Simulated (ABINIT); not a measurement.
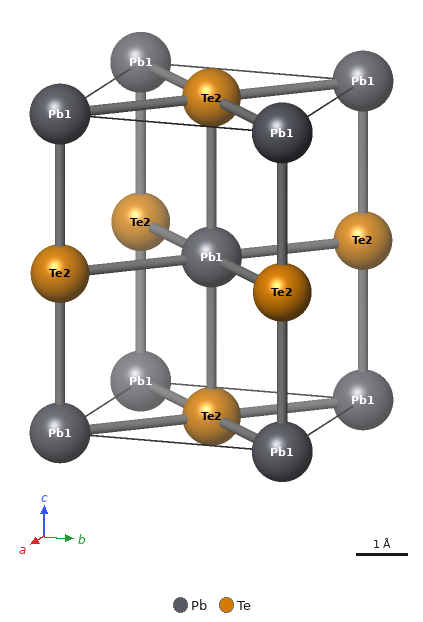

Fig. 1: The starting structure (ball-and-stick view of the cell 2 times as large as that of the calculation, set on its symmetry axes, seen slightly off an axis; atoms are numbered from 1 in the order of the input). An atom can appear more than once, as a periodic image. Near neighbours in the periodic cell (some may lie outside the picture): Pb has 6 Te at 3.23 to 3.30 Å; Te has 6 Pb at 3.23 to 3.30 Å.

# PbTe: geometry relaxation (part 1 of 2)

- system: PbTe (I4/mmm, 2 atoms in the cell)
- method: Kohn-Sham DFT of a periodic cell, PBE, JTH PAW PBE v2.0, no spin polarisation (ABINIT 10.8.3)

The structure derives from an entry of the Crystallography Open Database. The geometry was changed: biaxial strain of 2 %.

The input:
```
# Pseudopotentials
pp_dirpath "./"
pseudos "Pb.GGA_PBE-JTH.xml, Te.GGA_PBE-JTH.xml"

# Structure
acell 4.6152434588 4.6152434588 4.6607105004 Angstrom
rprim
     0.0000000000     0.7140728391     0.7000714109
     0.7140728391     0.0000000000     0.7000714109
     0.7071067812     0.7071067812     0.0000000000
ntypat 2
znucl 82 52
natom 2
typat 1 2
xred
     0.0000000000     0.0000000000     0.0000000000
     0.5000000000     0.5000000000     0.5000000000
chkprim 0
chksymtnons 0
tolsym 1.0e-6

# Plane-wave basis
ecut 598.650497 eV
pawecutdg 44.0
pawxcdev 0

# k points
kptopt 1
ngkpt 4 4 4
nshiftk 1
shiftk 0.0 0.0 0.0

# Exchange and correlation
ixc 11

# Bands and occupations
nband 14
occopt 3
tsmear 0.05 eV

# SCF cycle
nstep 100
tolvrs 1.0e-9

# Output
iomode 3
prtwf 0
prtden 0
prteig 0
prtebands 0
enunit 2
prtvol 2

# Relaxation
ionmov 2
ntime 60
tolmxf 5.0e-5
```

Launch command:
```bash
abinit run.abi > log 2>&1
```

Output:
```
.Version 10.8.3 of ABINIT
 Symmetries : space group I4/m m m (#139); Bravais tI (body-center tetrag.)
================================================================================
 Values of the parameters that define the memory need of the present run
     intxc =       0    ionmov =       2      iscf =      17    lmnmax =      18
     lnmax =       6     mgfft =      40  mpssoang =       3    mqgrid =    3001
     natom =       2  nloc_mem =       2    nspden =       1   nspinor =       1
    nsppol =       1      nsym =      16    n1xccc =       1    ntypat =       2
    occopt =       3   xclevel =       2
       mpw =        2347          nfft =       64000          nkpt =          13
 PAW method is used; the additional fine FFT grid is defined by:
   mgfftf=        54    nfftf =    157464
================================================================================
================================================================================

--------------------------------------------------------------------------------
------------- Echo of variables that govern the present computation ------------
--------------------------------------------------------------------------------
 -outvars: echo values of preprocessed input variables --------
            acell      8.7215461415E+00  8.7215461415E+00  8.8074663979E+00 Bohr
              amu      2.07200000E+02  1.27600000E+02
          chkprim           0
      chksymtnons           0
             ecut      2.20000000E+01 Hartree
           enunit           2
           ionmov           2
              ixc          11
         kptrlatt        4    0    0      0    4    0      0    0    4
          kptrlen      3.48861846E+01
            natom           2
            nband          14
            ngfft          40      40      40
          ngfftdg          54      54      54
             nkpt          13
            nstep         100
             nsym          16
            ntime          60
           ntypat           2
           occopt           3
        pawecutdg      4.40000000E+01 Hartree
         pawxcdev           0
           prtden           0
        prtebands           0
           prteig           0
           prtvol           2
            prtwf           0
            rprim      0.0000000000E+00  7.1407283910E-01  7.0007141090E-01
                       7.1407283910E-01  0.0000000000E+00  7.0007141090E-01
                       7.0710678120E-01  7.0710678120E-01  0.0000000000E+00
          spgroup         139
           tolsym      1.00000000E-06
           tolvrs      1.00000000E-09
           tsmear      1.83746611E-03 Hartree
            typat      1  2
           useylm           1
           xangst      0.0000000000E+00  0.0000000000E+00  0.0000000000E+00
                       3.2956199999E+00  3.2956199999E+00  3.2309999998E+00
            xcart      0.0000000000E+00  0.0000000000E+00  0.0000000000E+00
                       6.2278192149E+00  6.2278192149E+00  6.1057051125E+00
             xred      0.0000000000E+00  0.0000000000E+00  0.0000000000E+00
                       5.0000000000E-01  5.0000000000E-01  5.0000000000E-01
            znucl       82.00000   52.00000

================================================================================

 chkinp: Checking input parameters for consistency.

================================================================================
== DATASET  1 ==================================================================

--- !DatasetInfo
iteration_state: {dtset: 1, }
dimensions: {natom: 2, nkpt: 13, mband: 14, nsppol: 1, nspinor: 1, nspden: 1, mpw: 2347, }
cutoff_energies: {ecut:  22.0, pawecutdg:  44.0, }
electrons: {nelect:   2.00000000E+01, charge:   0.00000000E+00, occopt:   3.00000000E+00, tsmear:   1.83746611E-03, }
meta: {optdriver: 0, ionmov: 2, optcell: 0, iscf: 17, paral_kgb: 0, }
...

 Exchange-correlation functional for the present dataset will be:
  GGA: Perdew-Burke-Ernzerhof functional - ixc=11
  J.P.Perdew, K.Burke, M.Ernzerhof, PRL 77, 3865 (1996)

 Real(R)+Recip(G) space primitive vectors, cartesian coordinates (Bohr,Bohr^-1):
 R(1)=  0.0000000  6.2278192  6.1057051  G(1)= -0.0802849  0.0802849  0.0818906
 R(2)=  6.2278192  0.0000000  6.1057051  G(2)=  0.0802849 -0.0802849  0.0818906
 R(3)=  6.2278192  6.2278192  0.0000000  G(3)=  0.0802849  0.0802849 -0.0818906
 Unit cell volume ucvol=  4.7362849E+02 bohr^3
 Angles (23,13,12)=  5.96735766E+01  5.96735766E+01  6.06528468E+01 degrees

 Coarse grid specifications (used for wave-functions):

 getcut: wavevector=  0.0000  0.0000  0.0000  ngfft=  40  40  40
         ecut(hartree)=     22.000   => boxcut(ratio)=   2.15096

 Fine grid specifications (used for densities):

 getcut: wavevector=  0.0000  0.0000  0.0000  ngfft=  54  54  54
         ecut(hartree)=     44.000   => boxcut(ratio)=   2.05403

--- Pseudopotential description ------------------------------------------------
- pspini: atom type   1  psp file is ./Pb.GGA_PBE-JTH.xml
 Pseudopotential format is: paw10
 basis_size (lnmax)=  6 (lmn_size= 18), orbitals=   0   0   1   1   2   2
 Spheres core radius: rc_sph= 2.40264019
 Shapefunction is BESSEL type: shapef(r,l)=aa(1,l)*jl(q(1,l)*r)+aa(2,l)*jl(q(2,l)*r)
 Radius for shape functions =  2.00872932
 Compensation charge density is not taken into account in XC energy/potential

- pspini: atom type   2  psp file is ./Te.GGA_PBE-JTH.xml
 Pseudopotential format is: paw10
 basis_size (lnmax)=  4 (lmn_size=  8), orbitals=   0   0   1   1
 Spheres core radius: rc_sph= 2.31107438
 Shapefunction is SIN type: shapef(r)=[sin(pi*r/rshp)/(pi*r/rshp)]**2
 Radius for shape functions =  2.10488624
 Compensation charge density is not taken into account in XC energy/potential

   2.67418901E+03                                ecore*ucvol(ha*bohr**3)
--------------------------------------------------------------------------------

================================================================================

=== [ionmov= 2] Broyden-Fletcher-Goldfarb-Shanno method (forces)
================================================================================

--- Iteration: ( 1/60) Internal Cycle: (1/1)
--------------------------------------------------------------------------------

---SELF-CONSISTENT-FIELD CONVERGENCE--------------------------------------------

--- !BeginCycle
iteration_state: {dtset: 1, itime: 1, icycle: 1, }
solver: {iscf: 17, nstep: 100, nline: 4, wfoptalg: 10, }
tolerances: {tolvrs: 1.00E-09, }
...

     iter   Etot(hartree)      deltaE(h)  residm     nres2
 ETOT  1  -68.389958289070    -6.839E+01 4.966E+00 3.488E+00
 ETOT  2  -69.567272617552    -1.177E+00 3.075E-01 3.420E+00
 ETOT  3  -69.557354531429     9.918E-03 2.089E-01 8.639E-01
 ETOT  4  -69.554427579017     2.927E-03 5.440E-03 1.420E-01
 ETOT  5  -69.554426230571     1.348E-06 4.486E-02 3.202E-02
 ETOT  6  -69.554369933283     5.630E-05 2.095E-03 1.386E-03
 ETOT  7  -69.554384157313    -1.422E-05 2.469E-03 2.679E-04
 ETOT  8  -69.554386697038    -2.540E-06 1.464E-04 9.694E-05
 ETOT  9  -69.554386669776     2.726E-08 2.507E-04 4.116E-06
 ETOT 10  -69.554386703765    -3.399E-08 3.029E-05 1.756E-07
 ETOT 11  -69.554386709301    -5.536E-09 4.374E-05 8.070E-09
 ETOT 12  -69.554386709424    -1.239E-10 6.575E-05 1.371E-09
 ETOT 13  -69.554386709432    -7.518E-12 3.707E-05 3.961E-11

 At SCF step   13       nres2   =  3.96E-11 < tolvrs=  1.00E-09 =>converged.

 Cartesian components of stress tensor (hartree/bohr^3)
  sigma(1 1)=  1.15263065E-05  sigma(3 2)=  5.16792960E-13
  sigma(2 2)=  1.15263065E-05  sigma(3 1)=  5.16792778E-13
  sigma(3 3)= -6.76777856E-05  sigma(2 1)= -1.01332014E-12

--- !ResultsGS
iteration_state: {dtset: 1, itime: 1, icycle: 1, }
comment   : Summary of ground state results
lattice_vectors:
- [  0.0000000,   6.2278192,   6.1057051, ]
- [  6.2278192,   0.0000000,   6.1057051, ]
- [  6.2278192,   6.2278192,   0.0000000, ]
lattice_lengths: [   8.72155,    8.72155,    8.80747, ]
lattice_angles: [ 59.674,  59.674,  60.653, ] # degrees, (23, 13, 12)
lattice_volume:   4.7362849E+02
convergence: {deltae: -7.518E-12, res2:  3.961E-11, residm:  3.707E-05, diffor: null, }
etotal    :  -6.95543867E+01
entropy   :   0.00000000E+00
fermie    :  -2.71296147E-02
cartesian_stress_tensor: # hartree/bohr^3
- [  1.15263065E-05,  -1.01332014E-12,   5.16792778E-13, ]
- [ -1.01332014E-12,   1.15263065E-05,   5.16792960E-13, ]
- [  5.16792778E-13,   5.16792960E-13,  -6.76777856E-05, ]
pressure_GPa:   4.3764E-01
xred      :
- [  0.0000E+00,   0.0000E+00,   0.0000E+00, Pb]
- [  5.0000E-01,   5.0000E-01,   5.0000E-01, Te]
cartesian_forces: # hartree/bohr
- [ -0.00000000E+00,  -0.00000000E+00,  -0.00000000E+00, ]
- [ -0.00000000E+00,  -0.00000000E+00,  -0.00000000E+00, ]
force_length_stats: {min:   0.00000000E+00, max:   0.00000000E+00, mean:   0.00000000E+00, }
...

 Integrated electronic density in atomic spheres:
 ------------------------------------------------
 Atom  Sphere_radius  Integrated_density
    1        2.40264         11.31689659
    2        2.31107          3.13065710

---OUTPUT-----------------------------------------------------------------------

 Cartesian coordinates (xcart) [bohr]
  0.00000000000000E+00  0.00000000000000E+00  0.00000000000000E+00
  6.22781921488081E+00  6.22781921488081E+00  6.10570511252291E+00
 Reduced coordinates (xred)
  0.00000000000000E+00  0.00000000000000E+00  0.00000000000000E+00
  5.00000000000000E-01  5.00000000000000E-01  5.00000000000000E-01
 Cartesian forces (fcart) [Ha/bohr]; max,rms= 0.00000E+00 0.00000E+00 (free atoms)
 -0.00000000000000E+00 -0.00000000000000E+00 -0.00000000000000E+00
 -0.00000000000000E+00 -0.00000000000000E+00 -0.00000000000000E+00
 Gradient of E wrt nuclear positions in reduced coordinates (gred)
  0.00000000000000E+00  0.00000000000000E+00  0.00000000000000E+00
  0.00000000000000E+00  0.00000000000000E+00  0.00000000000000E+00
 Total energy (etotal) [Ha]= -6.95543867094320E+01

 At Broyd/MD step   1, gradients are converged :
  max grad (force/stress) = 0.0000E+00 < tolmxf= 5.0000E-05 ha/bohr (free atoms)

================================================================================

 ----iterations are completed or convergence reached----
```

Timing: the PBE relaxation behind this (2 atoms in its input) took 19 s of wall time on one thread of Arm Neoverse V1. The host was shared, so the time is rough.
